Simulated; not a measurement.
# H_Br (+1) in a 54-atom cell of LiBr (Fm-3m), part 2 of 2

Aim: the structure, spin and electronic states of H_Br in LiBr (Fm-3m) with charge +1. The model is a cell of 54 host atoms with 1 Br taken out and 1 H put in.

Plane-wave PAW DFT, PBE; relaxation and single points of a defect supercell at fixed charge in a uniform background.

So far: The starting structure; Relaxation, PBE.

### Step 2. Relaxation, PBE (continued)

Level of this step: plane-wave PAW DFT, PBE; relaxation of all atoms of a defect supercell at fixed charge in a uniform background.

The steps of the relaxation:

```
step  energy less that of the first step (eV)  largest force component (eV/Å)
   1                                   0.0000                          0.3388
   2                                  -0.6237                          0.2640
   3                                  -0.7221                          0.1514
   4                                  -0.7761                          0.0454
   5                                  -0.7857                          0.0055
   6                                  -0.7857                          0.0055
```

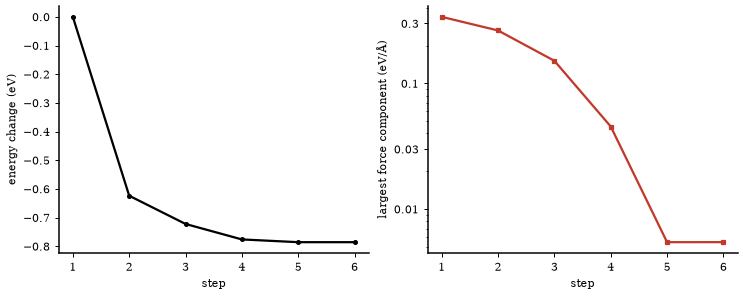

Energy and largest force along the relaxation.

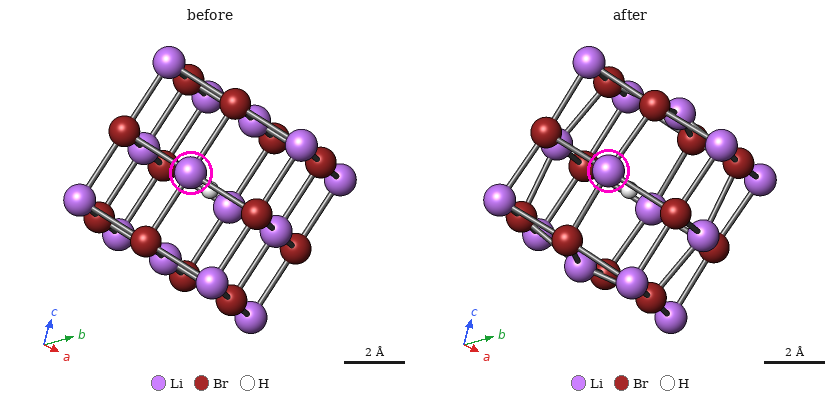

Before and after: the atoms that start within 5 Å of the centre. Li47, which moves most, is ringed if it is among them.

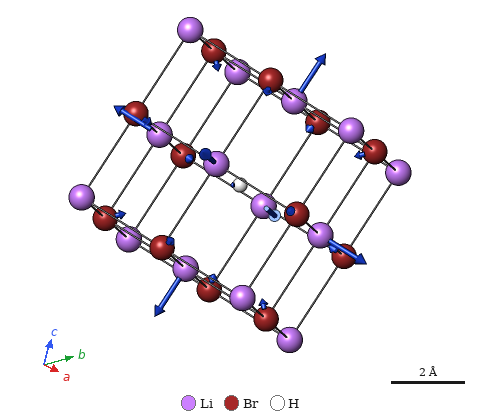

Displacements in the relaxation from the typed sites near the centre, exaggerated, the mean shift taken out; the longest in the cell stands for 0.30 Å.

The atoms that moved most (Å, from the sites as typed, ahead of the random displacement, the mean shift of all atoms taken out):

```
atom      dx      dy      dz  length
Li47   0.000   0.302   0.001   0.302
Li33   0.001  -0.301  -0.001   0.301
Li35   0.301   0.000   0.001   0.301
Li51   0.001   0.000   0.301   0.301
Li45  -0.301   0.000   0.000   0.301
Li29   0.001   0.001  -0.301   0.301
Br22   0.053   0.000   0.053   0.075
Br12  -0.052   0.000   0.053   0.074
```

The largest force component ends at 0.0055 eV/Å, within the tolerance of 0.01 eV/Å. The energy fell by 0.79 eV, counted from the randomly displaced start.

Neighbours of H28 at the end:

```
atom  distance (Å)
Li29         3.032
Li45         3.042
Li33         3.054
Li47         3.059
Li35         3.069
Li51         3.078
Br22         3.795
Br10         3.805
Br24         3.808
Br26         3.811
Br12         3.815
Br40         3.816
Br44         3.829
Br16         3.831
Br30         3.835
Br32         3.838
```

### Step 3. Single point

Defect states can disperse in a cell of this size, so the energy is taken again at a 2×2×2 shifted mesh, on the relaxed structure. This run also reports how far each state near the gap is spread, and the spin density at the nuclei.

The sampling is now a 2×2×2 shifted mesh.

qp1_M1.point/input.yaml

```yaml
crystal:
  checkpoint: "../qp1_M1.relax_smeared.run"
  host: checkpoint
total_charge: 1
basis:
  ecutwfc: 420
  xc_grid: 2
hamiltonian:
  xc: pbe
kpoints:
  mp_grid: { grid: [2, 2, 2], shift: [0.5, 0.5, 0.5] }
magnetization:
  spin_polarized: true
  initial_magnetization: 1
  spin_locking: { lock_magnetization: hard }
scf:
  occupations: { method: fermi_dirac, width: 0.01 }
  max_iter: 100
output:
  forces: true
  eigenvalues: true
  charged_corrections:
    epsilon: 3.56
    static_epsilon: 12.63
    defect_position: [0.5, 0.5, 0.5]
  eigenstates: { localisation: true }
  populations: true
  efg: {}
  band_densities: [{ bands: [v1, v1] }, { bands: [c1, c1] }]
  write_density: true
  write_potential: true
  volumetric_format: npy
checkpoint:
  read: "../qp1_M1.relax_smeared.run"
  write: "../qp1_M1.point.run"
  compress: false
  write_wavefunctions: false
  write_every: 100000
```

The run is started by

```sh
> dft run input.yaml --threads 4 --pin off --max-ram 7536MiB --backend cpu --events-out ev --progress --plain --runs-dir out
```

Numbers of over 12 decimals in the logs are rounded to 6 here.

The program printed:

```text
[...]
crystal.checkpoint: the structure is that of <dir>, a `relax` run, at its step 6: its result, under pbe at a charge of 1 e; 54 atoms read, 0 with a starting moment; crystal.structure_sha256 for this input is
[...]
Crystal: 54 atoms, lattice volume = 1128.480 Å³
Basis set: ecut = 420 eV, 22123 PW (Γ), exchange–correlation on 160×160×160 points (8 copies of the dense FFT grid, shifted against one another)
Bands: 186, of which v1, the nominal top of the filled ones, is band 132 counted from 1 (131 counted from 0)
Symmetry: 1 space group operations
[...]
k-points: 4 of 8 (time reversal used)
[...]
Starting moments: Σ|m| = 1 μB on 54 of 54 sites; this step starts from the density that it was given
[...]
SCF iter   1: F=—  HF=-77988.359914 eV  |F-HF|=—  |Δ(HF+E_count)|=         —  Δρ=7.01e-4 (↑6.77e-4 ↓7.01e-4)  dr2=4.00e-2  dr2_m=3.41e-5  M=1.000 μB ∫|m|=1.037 μB  β_m=0.30  ethr=1.08e-5  ⟨swp⟩=15.1  Hψ=15518  notcnv=0  defer=56
eigensolver tolerance schedule calibrated: the retry pair's looser diagonalisation under-reported the residual by θ = 0.29 (0.12/decade); [...]
[...]
SCF iter   2: F=—  HF=-77988.352996 eV  |F-HF|=—  |Δ(HF+E_count)|=   6.92e-3  Δρ=4.42e-4 (↑4.24e-4 ↓4.42e-4)  dr2=1.62e-2  dr2_m=1.54e-5  M=1.000 μB ∫|m|=1.037 μB  β_m=0.56  ethr=1.08e-5  ⟨swp⟩=2.5  Hψ=1814  notcnv=0  defer=162
[...]
SCF iter   8: F=-77988.351469 eV  HF=-77988.351469 eV  |F-HF|=3.48e-9  |Δ(HF+E_count)|=   2.39e-8  Δρ=1.40e-7 (↑1.09e-7 ↓1.40e-7)  dr2=1.09e-9  dr2_m=4.75e-11  M=1.000 μB ∫|m|=1.038 μB  ethr=3.14e-12  ⟨swp⟩=6.0  Hψ=7253  notcnv=0
SCF 1 converged in 8 iterations: F = -77988.351469 eV  dr2 = 1.09e-9
[...]
SCF converged after 8 iterations
Stability checked in part: among states of this total moment the steps that led to this state did not find it unstable. No probe was made; neither looks for a lower state of another moment (fixed_total_moment; see scf.lower_state_search)
an eigenvalue changed by more than its tolerance at an iteration that met the thresholds in force, so the SCF went on 1 time: the last check found none over its tolerance
Magnetization: 1.0000 μB (132.0000 up, 131.0000 down)
Absolute magnetization: 1.0369 μB (∫|ρ↑−ρ↓|, with the PAW one-centre terms)
[...]
Per-site moments (μB) at R_I (Å): [(1.719610201629092e-5, 1.114131), (0.000241615, 1.134125), (0.000210185, 1.134351), [... 51 left out ...]
Free energy (F): -77988.351469 eV
[...]
Internal energy: -77988.351469 eV  (E = F + TS)
E sigma→0 (E₀):  -77988.351469 eV
Fermi energy:    3.100103 (↑ 4.403244, ↓ 3.097026) eV
[...]
--- Forces (eV/Å), atoms counted from 1 ---
  atom   1  Li     0.00085332     0.00025059     0.00044707
  atom   2  Br    -0.00046408    -0.00026204    -0.00127883
  [... 19 atoms left out ...]
  atom  22  Br    -0.00742888    -0.00054532    -0.00770801
  [... 1 atom left out ...]
  atom  24  Br     0.00049860     0.00594577    -0.00646942
  [... 3 atoms left out ...]
  atom  28  H      0.00011480     0.00001698     0.00020686
  atom  29  Li    -0.00057258    -0.00050444     0.01969717
  [... 3 atoms left out ...]
  atom  33  Li    -0.00084735     0.01934299     0.00070043
  [... 1 atom left out ...]
  atom  35  Li    -0.01909033     0.00024401    -0.00052980
  [... 4 atoms left out ...]
  atom  40  Br    -0.00524686     0.00585109     0.00050560
  [... 4 atoms left out ...]
  atom  45  Li     0.01955790    -0.00045365     0.00013787
  [... 1 atom left out ...]
  atom  47  Li     0.00022952    -0.01964443    -0.00063535
  [... 3 atoms left out ...]
  atom  51  Li    -0.00079011    -0.00007865    -0.01901877
  [... 3 atoms left out ...]
  max |Σ_I F_I| component: 7.90e-6 eV/Å
--- PAW observables at the nuclei: V_zz in 10²¹ V/m², potentials from the cell's mean, atoms counted from 1 ---
  [... 42 lines on atoms farther from the defect left out ...]
  atom  22  Br V_zz =    -2.187266   η = 0.1395   by run symmetry: allowed
            electrostatic potential = -4905.063660 V   contact ρ = 293236.557286 e/Å³   contact ρ_s (e/Å³): all electrons +0.010769, valence +0.003092
  [... 2 lines on atoms farther from the defect left out ...]
  atom  24  Br V_zz =    -2.187497   η = 0.1188   by run symmetry: allowed
[...]
atom  28  H  V_zz =    -0.000130   η = 0.6899   by run symmetry: allowed
[...]
atom  29  Li V_zz =    +0.047430   η = 0.0135   by run symmetry: allowed
[...]
atom  33  Li V_zz =    +0.047753   η = 0.0135   by run symmetry: allowed
[...]
atom  35  Li V_zz =    +0.047990   η = 0.0201   by run symmetry: allowed
[...]
atom  40  Br V_zz =    -2.180426   η = 0.1081   by run symmetry: allowed
[...]
atom  45  Li V_zz =    +0.047579   η = 0.0190   by run symmetry: allowed
[...]
atom  47  Li V_zz =    +0.047772   η = 0.0245   by run symmetry: allowed
[...]
atom  51  Li V_zz =    +0.048089   η = 0.0072   by run symmetry: allowed
[...]
--- Charged-cell corrections in eV (Makov–Payne, q = +1.000 e, ε = 3.560 of the electrons, 12.630 with the ions) ---
[...]
E_corr1          = +0.561065  (monopole, q²α_M/2εL)
  F Makov-Payne    = n/a  (the rows are of the electrons' constant alone; dft place-levels tells what screens the charge)
[...]
--- Band table (eV; the first three rows and the last of 8) ---
[...]
[... further k-points left out ...]
--- Löwdin populations: 54 sites ---
  site symbol       q [e]    m [muB]
     0     Li      2.3784     0.0001
     1     Br      7.5505     0.0003
  [... 19 atoms left out ...]
    21     Br      7.5491     0.0057
  [... 1 atom left out ...]
    23     Br      7.5491     0.0056
  [... 3 atoms left out ...]
    27      H      0.9770     0.9235
    28     Li      2.3688     0.0018
  [... 3 atoms left out ...]
    32     Li      2.3684     0.0018
  [... 1 atom left out ...]
    34     Li      2.3682     0.0018
  [... 4 atoms left out ...]
    39     Br      7.5492     0.0054
  [... 4 atoms left out ...]
    44     Li      2.3686     0.0018
  [... 1 atom left out ...]
    46     Li      2.3684     0.0018
  [... 3 atoms left out ...]
    50     Li      2.3681     0.0018
  [... 3 atoms left out ...]
  spilling = 0.006401 (of n_electrons = 263.000000)
--- Band densities, each state counted as filled ---
  window                                       electrons  max residual (eV)  cut levels
  bands: [v1, v1]                    1.000000 + 1.000000             2.0e-4           1
  bands: [c1, c1]                    1.000000 + 1.000000             1.2e-4           0
```

Elapsed: 2.2 min, on 4 threads of Arm Neoverse V2, shared host; peak memory 4.2 GiB.

Under PBE at a 2×2×2 shifted mesh the largest force component on this structure is 0.02 eV/Å.

States next to the filling edge at the first k-point, on the run's own zero (eigenstates.tsv). The participation number counts the atoms that a state is spread over, of 54; bands count from 0.

```
spin  band  energy (eV)  occupation  participation  largest share on  share
down   125        1.637        1.00           18.3               Br8   0.09
down   126        1.651        1.00           25.9              Br12   0.06
down   127        1.673        1.00           23.0               Br2   0.07
down   128        1.673        1.00           23.0              Br22   0.07
down   129        1.767        1.00           28.6              Br52   0.05
down   130        1.767        1.00           28.6              Br36   0.05
down   131        4.407        0.00            2.1               H28   0.69
down   132        7.124        0.00           51.4              Li11   0.03
down   133        7.564        0.00           49.5              Li15   0.03
down   134        7.708        0.00           45.6               H28   0.04
down   135        7.906        0.00           47.5               Li7   0.04
  up   126        1.636        1.00           18.3              Br20   0.09
  up   127        1.648        1.00           25.9              Br12   0.06
  up   128        1.671        1.00           23.1              Br10   0.07
  up   129        1.671        1.00           23.1              Br22   0.07
  up   130        1.766        1.00           28.5              Br52   0.05
  up   131        1.766        1.00           28.5              Br36   0.05
  up   132        7.021        0.00           51.8               H28   0.03
  up   133        7.543        0.00           47.9              Li15   0.03
  up   134        7.655        0.00           40.0               H28   0.07
  up   135        7.887        0.00           43.1               H28   0.04
  up   136        7.887        0.00           43.1               H28   0.04
```

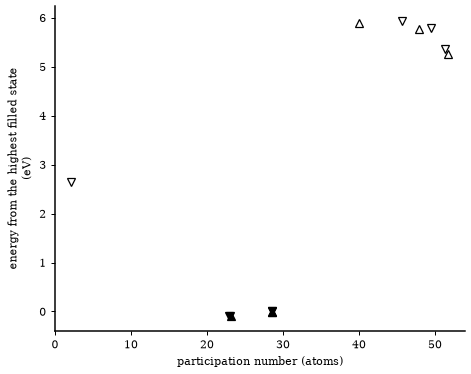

States next to the filling edge at the first k-point: energy against spread. Filled marks are occupied, open marks empty; triangles up and down are the spins.

Under PBE at the first k-point of a 2×2×2 shifted mesh, the highest filled state is spin down, spread over 29 of 54 atoms, and the lowest empty one, 2.64 eV above it, is spin down, spread over 2 of 54 atoms.

Valence electrons by atom (Löwdin), nearest atoms first, with the excess over far atoms of the same element, which can also hold differences between inequivalent host sites (the log counts sites from 0):

```
atom  distance from the centre (Å)  electrons  excess
 H28                          0.02      0.977       -
Li45                          3.05      2.369  -0.002
Li29                          3.05      2.369  -0.002
Li47                          3.05      2.368  -0.003
Li33                          3.06      2.368  -0.003
Li51                          3.06      2.368  -0.003
Li35                          3.06      2.368  -0.003
Br22                          3.81      7.549  -0.002
```

The largest moments in the atoms' spheres: H28 0.85, Br22 0.01, Br10 0.01, Br24 0.01, Br26 0.01, Br12 0.01 μB.

Isotropic hyperfine couplings from the contact spin densities (Fermi contact term with core polarisation, no dipolar part), the largest:

```
atom  isotope  distance from the centre (Å)  contact spin density (e/Å³)  A (MHz)
 H28       1H                          0.02                         2.15   1421.8
Br22     79Br                          3.81                       0.0108      1.8
Br24     79Br                          3.82                       0.0103      1.7
Br10     79Br                          3.82                       0.0102      1.7
Br12     79Br                          3.82                      0.00996      1.7
Br26     79Br                          3.82                      0.00988      1.6
Br40     79Br                          3.82                      0.00976      1.6
Br44     79Br                          3.82                      0.00931      1.6
Br16     79Br                          3.83                      0.00913      1.5
Br32     79Br                          3.83                      0.00882      1.5
```

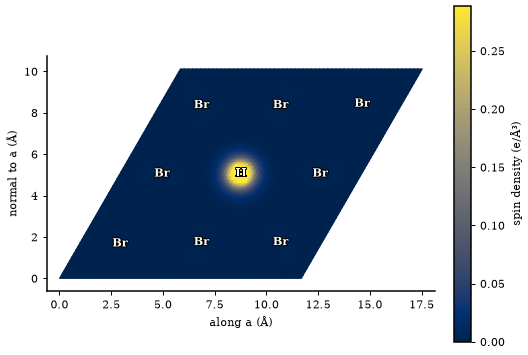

Spin density in the ac plane at fractional y = 0.500, through the centre, with atoms of Br and H within 0.45 Å of it.

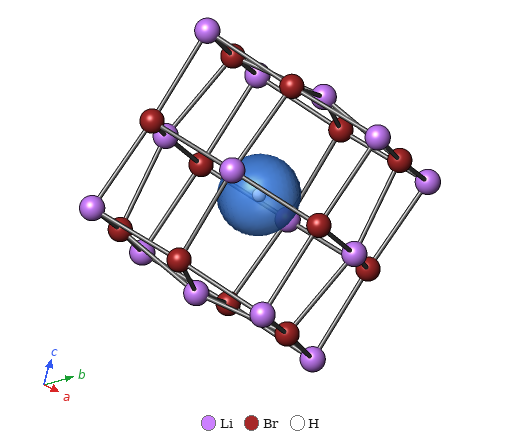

Surface of spin density = 0.036 e/Å³, which holds about 70 % of the integral of its size. Atoms within 5.5 Å of the centre are drawn.

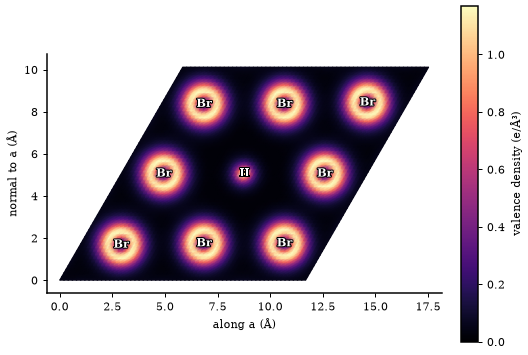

Valence density in the ac plane at fractional y = 0.500, through the centre, with atoms of Br and H within 0.45 Å of it. It is the smooth field of the valence electrons, not physical close to the nuclei.

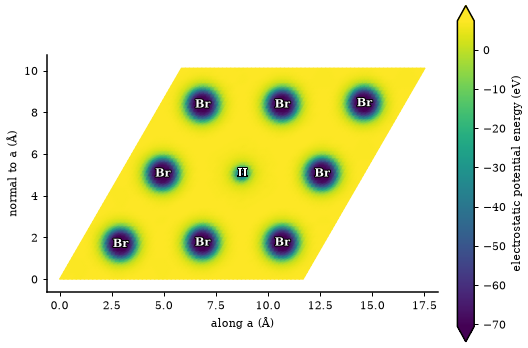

Electrostatic potential energy in the ac plane at fractional y = 0.500, through the centre, with atoms of Br and H within 0.45 Å of it. With pseudopotentials it is smooth inside the atoms' cores, unlike the true potential.

From the caveats of place-levels on the PBE run of this state at a 2×2×2 shifted mesh, each cut to its opening words:

- charge +1 (1 μB): its alignment with the host at atomic sites is doubtful: the cell is too small to show whether the defect's potential has decayed: take a larger one

### Step 4. Summary of results

```
charge                                                                 : +1
total moment                                                           : 1.00 μB, locked in the input
energy gained in the first finished relaxation of this state as set up : 0.79 eV, from the randomly displaced start
largest displacement from the ideal sites                              : 0.30 Å
neighbours of H28                                                      : Li 3.03, Li 3.04, Li 3.05, Li 3.06, Li 3.07, Li 3.08 Å
move of H28 off its site                                               : 0.03 Å
highest filled state at the first k-point                              : spin down, spread over 29 of 54 atoms
lowest empty state at the first k-point                                : 2.64 eV above it, spin down, spread over 2 of 54 atoms
largest moment in an atom's sphere                                     : 0.85 μB on H28
largest contact hyperfine coupling                                     : 1422 MHz (1H, H28)
```

At charge +1 the cell relaxes by 0.79 eV from its start (a figure that depends in part on that start) in its first finished relaxation; after the last one (PBE) atoms stand up to 0.30 Å from the ideal sites; at the first k-point the highest filled state is spread over 29 of 54 atoms and the lowest empty one lies 2.64 eV above it. place-levels (PBE) holds charge +1 at 1 μB. The energy fell by 0.786 eV from the randomly displaced start; against the sites as typed, Li47 ends farthest off, by 0.30 Å, once the mean shift is taken out. Against a neutral run at the same places, place-levels reads the difference in charge as narrow (0.00 Å where it is widest against the cell, wide from 1.65 Å); the carrier so read can be that of either run. What this leaves open: PBE makes the gap too small and tends to spread out bound carriers.

[Logs are printed without paths, hosts, clocks, repeated set-up lines and the standing remarks that a program may print on its own settings, such as how far it seeks lower states.]

[Hosts, paths, dates, database ids (printed as entryN), source tags and the programs' standing remarks are cut or masked in the printed files.]

[A defect's name tells the site on which it was built; relaxed atoms can leave that site.]

[For some hosts the program warned that the k-mesh of the response run may be too coarse for force constants and the static dielectric constant; such warnings are not shown here.]
